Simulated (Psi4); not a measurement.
# BHLYP/def2-SVP run of C6H6 (fulvene)

Aim: the vertical ionisation energy of C6H6 (fulvene) at BHLYP/def2-SVP, from 2 runs. 

The results are computed with Psi4 1.11.

2 further runs of the same task are left out: 2 set aside as unsound or not needed.

**Measured values to compare with.**

From NIST CCCBDB, for the gas: dipole moment 0.42 D.

The runs below are set against these values where they give the same quantity.

### 1 The system as given

The species is C6H6 (12 atoms), meant as a singlet with charge 0. As SMILES, `C=C1C=CC=C1`. The shape is that of a PBE0-D4/def2-TZVP optimisation.

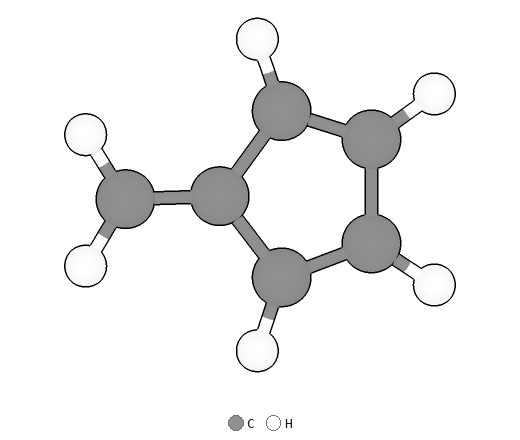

Viewed from a chosen angle; carbon grey, hydrogen white.

### 2 A single-point energy at BHLYP/def2-SVP

Contents of calc.in:

```
memory 1600 mb

molecule geom {
  C     -0.818100    -1.597600     0.906600
  C     -0.269900    -0.537800     0.305500
  C      0.652900     0.430400     0.902600
  C      0.964800     1.337500    -0.041700
  C      0.261500     0.997400    -1.282700
  C     -0.471600    -0.113400    -1.081700
  H     -1.493400    -2.259800     0.376500
  H     -0.605400    -1.830200     1.944100
  H      1.002400     0.394600     1.924400
  H      1.624900     2.186300     0.076600
  H      0.333200     1.561600    -2.202900
  H     -1.104400    -0.624200    -1.793300
  symmetry c1
  no_reorient
  no_com
}

set globals {
  puream               true
  e_convergence        1e-09
  d_convergence        1e-08
  scf_type             pk
  dft_radial_points    99
  dft_spherical_points 590
}

e, wfn = energy('bhhlyp/def2-SVP', return_wfn=True)
oeprop(wfn, 'MAYER_INDICES', 'DIPOLE', 'LOWDIN_CHARGES', title='BHHLYP')
print_variables()
```

The run is started by

```sh
psi4 -n 1 calc.in calc.out
```

calc.out:

```text
[...]
  Running in c1 symmetry.
[...]
  Nuclear repulsion =  201.663546874712381
[...]
  Multiplicity = 1
[...]
  Nalpha       = 21
  Nbeta        = 21
[...]
    Number of basis functions: 114
[...]
   @RKS iter   1:  -231.64648440502529   -2.11981e-01   5.33077e-03 ADIIS/DIIS
[...]
   @RKS iter  11:  -231.87451583127569   -4.13536e-11   5.28497e-09 DIIS
[...]
    Orbital Energies [Eh]
    ---------------------
    Doubly Occupied:
       1A    -10.614093     2A    -10.603015     3A    -10.591727
       4A    -10.591390     5A    -10.585216     6A    -10.585194
       7A     -0.980995     8A     -0.860976     9A     -0.806389
      10A     -0.719447    11A     -0.622851    12A     -0.608888
      13A     -0.581048    14A     -0.511518    15A     -0.471089
      16A     -0.465684    17A     -0.434652    18A     -0.432171
      19A     -0.409510    20A     -0.302039    21A     -0.263514
[...]
  @RKS Final Energy:  -231.87451583127569
   => Energetics <=
    Nuclear Repulsion Energy =            201.6635468747123809
    One-Electron Energy =                -710.0384847980212726
    Two-Electron Energy =                 294.4996493186447992
    DFT Exchange-Correlation Energy =     -17.9992272266115947
    Empirical Dispersion Energy =           0.0000000000000000
    VV10 Nonlocal Energy =                  0.0000000000000000
    Total Energy =                       -231.8745158312756871
[...]
 Multipole Moments:
 ------------------------------------------------------------------------------------
     Multipole            Electronic (a.u.)      Nuclear  (a.u.)        Total (a.u.)
 ------------------------------------------------------------------------------------
 L = 1.  Multiply by 2.5417464519 to convert [e a0] to [Debye]
 Dipole X            :         -3.2666313            3.1651023           -0.1015290
 Dipole Y            :         -4.9723438            4.7759048           -0.1964389
 Dipole Z            :          2.8004255           -2.6890803            0.1113452
 Magnitude           :                                                    0.2475765
[...]
```

It took 29 s on 1 thread of Intel Xeon Platinum 8488C (Sapphire Rapids), shared host; peak memory 0.69 GiB.

### 3 The doublet cation: energy and gradient at UBHLYP/def2-SVP

Contents of run.py:

```python
import psi4

psi4.set_memory('1600 MB')
psi4.set_num_threads(1)
psi4.core.set_output_file('c6h6.out', False)

molecule = psi4.geometry("""
1 2
C     -0.818100    -1.597600     0.906600
C     -0.269900    -0.537800     0.305500
C      0.652900     0.430400     0.902600
C      0.964800     1.337500    -0.041700
C      0.261500     0.997400    -1.282700
C     -0.471600    -0.113400    -1.081700
H     -1.493400    -2.259800     0.376500
H     -0.605400    -1.830200     1.944100
H      1.002400     0.394600     1.924400
H      1.624900     2.186300     0.076600
H      0.333200     1.561600    -2.202900
H     -1.104400    -0.624200    -1.793300
symmetry c1
""")

psi4.set_options({
    'basis': 'def2-SVP',
    'reference': 'uks',
    'puream': True,
    'e_convergence': 1e-09,
    'd_convergence': 1e-08,
    'scf_type': 'pk',
    'dft_radial_points': 99,
    'dft_spherical_points': 590,
    'maxiter': 200,
})

e, wfn = psi4.gradient("bhhlyp", molecule=molecule, return_wfn=True)
psi4.oeprop(wfn, "LOWDIN_CHARGES", "WIBERG_LOWDIN_INDICES", "MAYER_INDICES")
print('gradient / Eh bohr^-1')
print(e.np.round(6))
print(f'energy = {wfn.energy():.10f} Eh')
```

The run is started by

```sh
python run.py
```

c6h6.out, cut to the lines that bear on the results:

```text
[...]
  Running in c1 symmetry.
[...]
  Nuclear repulsion =  201.663546874712381
[...]
  Multiplicity = 2
[...]
  Nalpha       = 21
  Nbeta        = 20
[...]
    Number of basis functions: 114
[...]
   @UKS iter   1:  -231.47016510864913   -3.56620e-02   3.60173e-03 DIIS/ADIIS
[...]
   @UKS iter  16:  -231.57580392891532   -3.06954e-12   7.27978e-09 DIIS
[...]
   @S^2 Observed:                7.691852398E-01
[...]
  @UKS Final Energy:  -231.57580392891532
   => Energetics <=
    Nuclear Repulsion Energy =            201.6635468747123809
    One-Electron Energy =                -700.2900036692999493
    Two-Electron Energy =                 284.8899714054524566
    DFT Exchange-Correlation Energy =     -17.8393185397802227
    Empirical Dispersion Energy =           0.0000000000000000
    VV10 Nonlocal Energy =                  0.0000000000000000
    Total Energy =                       -231.5758039289153203
[...]
 Multipole Moments:
[...]
  -Total Gradient:
     Atom            X                  Y                   Z
    ------   -----------------  -----------------  -----------------
       1        0.001908716692     0.003738772967    -0.002161453068
       2        0.001927827400     0.003806599407    -0.002213948813
       3        0.021650868839     0.039957062824    -0.020116261562
       4        0.005333251522    -0.029204468742     0.072202006264
       5       -0.049280238301    -0.055635236175    -0.024083699815
       6        0.019213715010     0.038801481852    -0.024435835454
       7        0.000649780410     0.000701151830     0.000339151643
       8       -0.000078292448     0.000332605698    -0.000878901325
       9       -0.001397422637    -0.000748207998    -0.002311665012
      10       -0.000584564323    -0.001135353233     0.000662856708
      11       -0.000588703059    -0.001132885846     0.000622375990
      12        0.001245706205     0.000519729856     0.002374657135
[...]
```

Standard output:

```text
gradient / Eh bohr^-1
[[ 1.9090e-03  3.7390e-03 -2.1610e-03]
 [ 1.9280e-03  3.8070e-03 -2.2140e-03]
 [ 2.1651e-02  3.9957e-02 -2.0116e-02]
 [ 5.3330e-03 -2.9204e-02  7.2202e-02]
 [-4.9280e-02 -5.5635e-02 -2.4084e-02]
 [ 1.9214e-02  3.8801e-02 -2.4436e-02]
 [ 6.5000e-04  7.0100e-04  3.3900e-04]
 [-7.8000e-05  3.3300e-04 -8.7900e-04]
 [-1.3970e-03 -7.4800e-04 -2.3120e-03]
 [-5.8500e-04 -1.1350e-03  6.6300e-04]
 [-5.8900e-04 -1.1330e-03  6.2200e-04]
 [ 1.2460e-03  5.2000e-04  2.3750e-03]]
energy = -231.5758039289 Eh
```

Wall time 68 s (1 thread of Intel Xeon Platinum 8488C (Sapphire Rapids), shared host); peak memory 0.69 GiB.

### 4 Outcome

At BHLYP/def2-SVP:

```
                                          quantity          value
                        singlet C6H6: total energy  -231.87452 Eh
                       singlet C6H6: dipole moment         0.63 D
                         singlet C6H6: HOMO energy       -7.17 eV
                         singlet C6H6: LUMO energy       -0.73 eV
                       singlet C6H6: HOMO–LUMO gap        6.44 eV
                      doublet cation: total energy  -231.57580 Eh
doublet cation: HOMO energy (highest over α and β)      -13.95 eV
 doublet cation: LUMO energy (lowest over α and β)       -9.11 eV
                              doublet cation: ⟨S²⟩          0.769
          doublet cation: largest force on an atom     4.017 eV/Å
vertical ionisation energy (to the doublet cation)       8.128 eV
```

**Reading.** The vertical ionisation energy comes to 8.13 eV (784 kJ/mol). The negative HOMO energy of the first species, 7.17 eV, lies 0.96 eV below that difference. At BHLYP/def2-SVP: The measured dipole moment is 0.42 D (NIST CCCBDB); the computed value is 0.21 D (50 %) too high.
